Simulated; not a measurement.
## Single-point calculation of LaRu2As2

System: LaRu2As2 (I4/mmm, 5 atoms in the cell).
Method: DFT PBEsol, scalar-relativistic, plane waves, PAW, no spin polarisation.

The structure derives from a Materials Project entry. Figures and captions count atoms from 1; the log counts them from 0 in places.

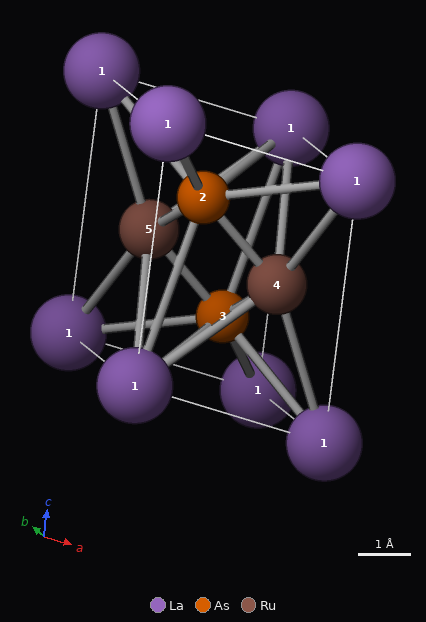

*The structure (ball-and-stick view of the cell of the calculation, seen slightly off an axis; atoms are numbered from 1 in the order of the input).*

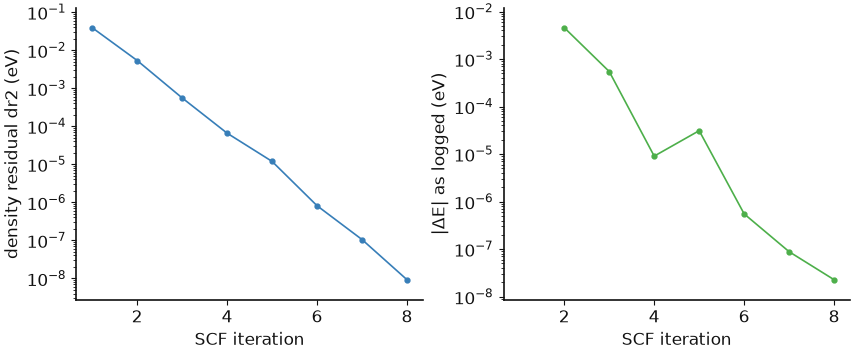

*Convergence of the self-consistent field: density residual dr2 and size of the energy change against the SCF iteration.*

The residual falls at every step.

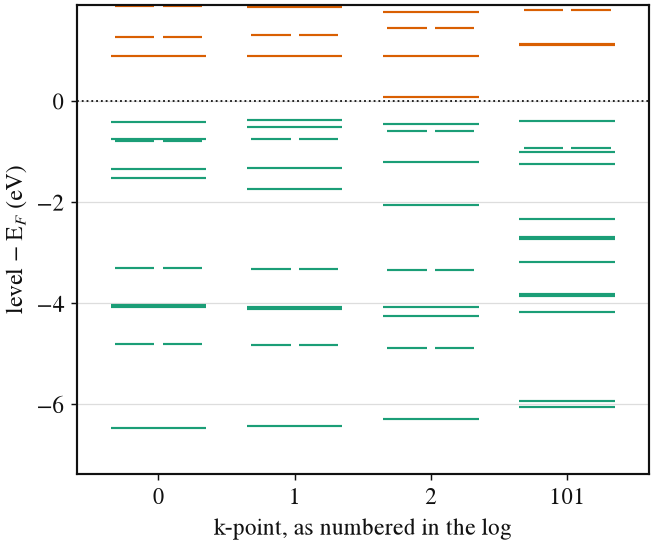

*Kohn–Sham levels near the Fermi level (dotted) at the few k-points that the log prints; levels within 0.02 eV of each other stand side by side.*

The system is metallic on the full mesh.

The input that produced these results follows, with the program's output.

The input
```yaml
crystal:
  lattice:
    - [0.0, -4.1806765492, 0.0]
    - [4.1806765492, 0.0, 0.0]
    - [-2.0903382746, 2.0903382746, 5.463883134]
  atoms:
    - { symbol: La, position: [0.0, 0.0, 0.0] }
    - { symbol: As, position: [0.36230671, 0.36230671, 0.72461342] }
    - { symbol: As, position: [0.63769329, 0.63769329, 0.27538658] }
    - { symbol: Ru, position: [0.75, 0.25, 0.5] }
    - { symbol: Ru, position: [0.25, 0.75, 0.5] }
basis:
  ecutwfc: 420
  fft_grid_basis: typed
kpoints:
  mp_grid: { grid: [10, 10, 10] }
hamiltonian:
  xc: pbesol
  pseudopotentials: { kind: paw }
scf:
  occupations: { method: gaussian, width: 0.05 }
output:
  forces: true
  stress: true
  eigenvalues: true
  bader: true
  write_density: true
  volumetric_format: npy
```

Launched with:
```bash
dft run input.yaml --threads 2 --pin off --max-ram 4096MiB --backend cpu --events-out ev --progress --plain --runs-dir out
```

What the program printed
```
Engine: dft, aarch64-unknown-linux-gnu
Pseudopotentials: kind: paw
Pseudopotential: La, paw, valence charge 11, recommended cutoff 420 eV (normal), La.paw
Pseudopotential: As, paw, valence charge 15, recommended cutoff 420 eV (normal), As.paw
Pseudopotential: Ru, paw, valence charge 16, recommended cutoff 420 eV (normal), Ru.paw
Functional definition: PBEsol
  exchange = pbesol_x
  correlation = pbesol_c
Crystal: 5 atoms, lattice volume = 95.498 Å³
Basis set: ecut = 420 eV, 1863 PW (Γ), exchange–correlation on 60×60×90 points (8 copies of the dense FFT grid, shifted against one another)
Bands: 44, of which v1, the nominal top of the filled ones, is band 37 counted from 1 (36 counted from 0)
Symmetry: 16 space group operations
Space group: I4/mmm (ITA 139), of the structure as read, at distance tolerance 4.6e-5 Å
k-points: 102 of 1000
Non-local potential: La, projectors of the file, l = 0: 3, l = 1: 2, l = 2: 2, l = 3: 3
Non-local potential: As, projectors of the file, l = 0: 2, l = 1: 2, l = 2: 3, l = 3: 1
Non-local potential: Ru, projectors of the file, l = 0: 3, l = 1: 2, l = 2: 2, l = 3: 1
PAW form: soft (Blöchl's): semilocal exchange-correlation on the pseudo side does not see the compensation charge
PAW frozen core: La, regenerated for the run's functional, and the local potential with it (the file was generated under x = pbe(κ = 0.804, μ = 0.2195149727645171), c = pbe(β = 0.06672455060314922))
PAW frozen core: As, regenerated for the run's functional, and the local potential with it (the file was generated under x = pbe(κ = 0.804, μ = 0.2195149727645171), c = pbe(β = 0.06672455060314922))
PAW frozen core: Ru, regenerated for the run's functional, and the local potential with it (the file was generated under x = pbe(κ = 0.804, μ = 0.2195149727645171), c = pbe(β = 0.06672455060314922))
PAW one-centre angular grid: La, 590 points (default); XC on 64 Gauss nodes
PAW one-centre angular grid: As, 590 points (default); XC on 64 Gauss nodes
PAW one-centre angular grid: Ru, 590 points (default); XC on 64 Gauss nodes
Initial density: superposition of atomic densities (neutral atoms: chi_scale 0, normalization atom), corrected by the library's trained network
Initial wavefunctions: pseudopotential atomic-orbital guess
Functional: x = pbesol(κ = 0.804, μ = 0.12345679012345678), c = pbesol(β = 0.046)
SCF iter   1: F=—  HF=-27424.195099 eV  |F-HF|=—  |Δ(HF+E_count)|=         —  Δρ=5.56e-3  dr2=3.90e-2  ethr=1.77e-3  ⟨swp⟩=5.4  Hψ=14592  notcnv=0
preconditioner: auto → Kerker (q_TF=auto, 2.609 Å⁻¹)  [metal: Δε(μ)=0.012 eV  Ē_g=7.800 eV  σ=0.050 eV  W_gap=0.14  n_scr=32 (ndim 8)  ℏωp=22.5 eV  f_vac=0.000  D(μ)=2.34/eV (n_scr^D=10)]
SCF iter   2: F=—  HF=-27424.190528 eV  |F-HF|=—  |Δ(HF+E_count)|=   4.57e-3  Δρ=2.29e-3  dr2=5.35e-3  ethr=5.35e-5  ⟨swp⟩=2.3  Hψ=9223  notcnv=0  defer=250
SCF iter   3: F=—  HF=-27424.189982 eV  |F-HF|=—  |Δ(HF+E_count)|=   5.46e-4  Δρ=7.32e-4  dr2=5.56e-4  ethr=7.32e-6  ⟨swp⟩=2.0  Hψ=7004  notcnv=0  defer=250
SCF iter   4: F=—  HF=-27424.189973 eV  |F-HF|=—  |Δ(HF+E_count)|=   9.06e-6  Δρ=2.27e-4  dr2=6.58e-5  ethr=7.62e-7  ⟨swp⟩=2.0  Hψ=7099  notcnv=0  defer=250
SCF iter   5: F=—  HF=-27424.189942 eV  |F-HF|=—  |Δ(HF+E_count)|=   3.11e-5  Δρ=1.00e-4  dr2=1.19e-5  ethr=9.01e-8  ⟨swp⟩=2.0  Hψ=6419  notcnv=0  defer=250
SCF iter   6: F=—  HF=-27424.189942 eV  |F-HF|=—  |Δ(HF+E_count)|=   5.51e-7  Δρ=2.43e-5  dr2=8.14e-7  ethr=1.63e-8  ⟨swp⟩=2.0  Hψ=6574  notcnv=0  defer=250
SCF iter   7: F=—  HF=-27424.189942 eV  |F-HF|=—  |Δ(HF+E_count)|=   8.82e-8  Δρ=6.73e-6  dr2=1.05e-7  ethr=1.37e-10  ⟨swp⟩=9.9  Hψ=20518  notcnv=0
SCF iter   8: F=-27424.189942 eV  HF=-27424.189942 eV  |F-HF|=6.27e-9  |Δ(HF+E_count)|=   2.27e-8  Δρ=1.87e-6  dr2=9.23e-9  ethr=1.37e-10  ⟨swp⟩=4.1  Hψ=15938  notcnv=0
SCF 1 converged in 8 iterations: F = -27424.189942 eV  dr2 = 9.23e-9
  greatest PAW one-centre occupation: 0.999 electrons in one spin orbital (limit 2), on the As atom at site 2 (counted from 0), in its partial waves of l = 2
SCF converged after 8 iterations
Free energy (F): -27424.189942 eV
Harris-Foulkes:  -27424.189942 eV  (|F-HF|=6.27e-9)
Internal energy: -27424.187105 eV  (E = F + TS)
E sigma→0 (E₀):  -27424.188524 eV
Entropy (-TS):   -0.002837 eV (-0.567 meV/atom)
Fermi energy:    16.020096 eV
--- Per-component energies (eV) ---
  E_band       = -639.397910
  E_kinetic    = 1434.616981
  E_local      = -7771.768855  (includes V_loc(G=0)·N_el)
  E_nonlocal   = -541.688008
  E_hartree    = 3541.170615
  E_xc         = -676.407063
  E_vxc        = -785.591165  (∫ρ·V_xc dr)
  E_paw        = -15720.033530  (= ΣΔE_a)
  E_vpaw       = -57.311066  (= ΣTr[D̂ρ^β])
  E_aug_tail   = -0.000388  (compensation charges beyond the density's cutoff)
  E_ewald      = -7692.685817
  E_core_change = 2.608959  (= ΣΔE_core)
  E_smearing   = -0.002837  (= −TS)
  E_closure    = 0.000000  (closes the sum)
  Σ components = -27424.189942   (vs F -27424.189942, Δ=0.00e0)
--- Forces (eV/Å), atoms counted from 1 ---
  atom   1  La     0.00000000     0.00000000     0.00000000
  atom   2  As     0.00000000     0.00000000     0.06551046
  atom   3  As     0.00000000     0.00000000    -0.06551046
  atom   4  Ru     0.00000000     0.00000000     0.00000000
  atom   5  Ru     0.00000000     0.00000000     0.00000000
  max |Σ_I F_I| component: 2.76e-30 eV/Å
--- Stress (GPa, compression-positive) ---
       -3.652853       0.000000       0.000000
        0.000000      -3.652853       0.000000
        0.000000       0.000000      -3.354053
  P = ⅓ Tr σ = -3.5533 GPa (-35.533 kbar)
--- Band table (eV; the first three rows and the last of 102) ---
  k-point 0: bands = ["-56.4166", "-56.3792", "-26.6524", "-26.6524", "-26.4411", "-26.4411", "-26.4013", "-26.3527", "-20.0195", "-20.0123", "-20.0123", "-20.0038", "-20.0038", "-20.0010", "-19.9842", "-19.9754", "-19.9729", "-19.9706", "-16.7656", "-0.5413", "-0.4089", "-0.4089", "3.0707", "4.7715", "9.5423", "11.2022", "11.2022", "11.9461", "11.9819", "12.7128", "12.7128", "14.4822", "14.6595", "15.2186", "15.2186", "15.2684", "15.5924", "16.9097", "17.2693", "17.2693", "17.8944", "17.8959", "18.0174", "18.1027"]
  k-point 1: bands = ["-56.4166", "-56.3792", "-26.6524", "-26.6524", "-26.4411", "-26.4411", "-26.4013", "-26.3527", "-20.0194", "-20.0121", "-20.0121", "-20.0040", "-20.0040", "-20.0011", "-19.9842", "-19.9753", "-19.9729", "-19.9707", "-16.7653", "-0.5531", "-0.4083", "-0.4083", "3.1192", "4.7250", "9.5980", "11.1837", "11.1837", "11.9103", "11.9476", "12.7000", "12.7000", "14.2748", "14.6978", "15.2714", "15.2714", "15.4898", "15.6465", "16.9097", "17.3223", "17.3223", "17.8645", "17.9007", "18.0071", "18.1102"]
  k-point 2: bands = ["-56.4166", "-56.3792", "-26.6524", "-26.6524", "-26.4411", "-26.4411", "-26.4014", "-26.3527", "-20.0189", "-20.0116", "-20.0116", "-20.0046", "-20.0046", "-20.0016", "-19.9844", "-19.9752", "-19.9727", "-19.9708", "-16.7647", "-0.5834", "-0.4068", "-0.4068", "3.2555", "4.5976", "9.7261", "11.1365", "11.1365", "11.7574", "11.9515", "12.6668", "12.6668", "13.9564", "14.8137", "15.4150", "15.4150", "15.5581", "16.0903", "16.9097", "17.4604", "17.4604", "17.7737", "17.9144", "17.9724", "18.1342"]
  k-point 101: bands = ["-56.3976", "-56.3976", "-26.6810", "-26.6810", "-26.4205", "-26.4205", "-26.3734", "-26.3734", "-20.0195", "-20.0186", "-20.0177", "-20.0127", "-20.0119", "-20.0030", "-19.9771", "-19.9767", "-19.9716", "-19.9706", "-16.7238", "-0.7078", "-0.7012", "-0.4351", "4.0246", "4.9196", "9.9726", "10.0816", "11.8357", "12.1657", "12.1900", "12.8217", "13.2763", "13.3229", "13.6800", "14.7735", "15.0009", "15.0782", "15.0827", "15.6210", "17.1102", "17.1476", "17.8066", "17.8160", "17.9575", "17.9607"]
--- Bader charges: 5 sites ---
  site symbol  charge [e]  shift [e]
     0     La      1.4707     0.0000
     1     As     -0.4080     0.0017
     2     As     -0.4080     0.0017
     3     Ru     -0.3274     0.0017
     4     Ru     -0.3274     0.0017
  estimated error of the sums over rays = 7.6e-4 e
```

Summary

```json
{"quantity": "outcome", "value": "converged"}
{"quantity": "space group (tolerance 0.01 Å)", "value": "I4/mmm (139)"}
{"quantity": "electrons treated", "value": "73"}
{"quantity": "free energy", "value": "−27424.1899 eV"}
{"quantity": "Fermi energy", "value": "16.020 eV"}
{"quantity": "gap on the k-point mesh", "value": "none (metallic)"}
{"quantity": "pressure", "value": "−3.55 GPa"}
{"quantity": "largest force (length of the vector)", "value": "0.066 eV/Å"}
{"quantity": "hardware", "value": "2 threads of Arm Neoverse N1, 98 GiB of memory available, shared host"}
{"quantity": "wall time", "value": "60 s (CPU time 2 min)"}
{"quantity": "peak memory", "value": "0.6 GiB"}
```
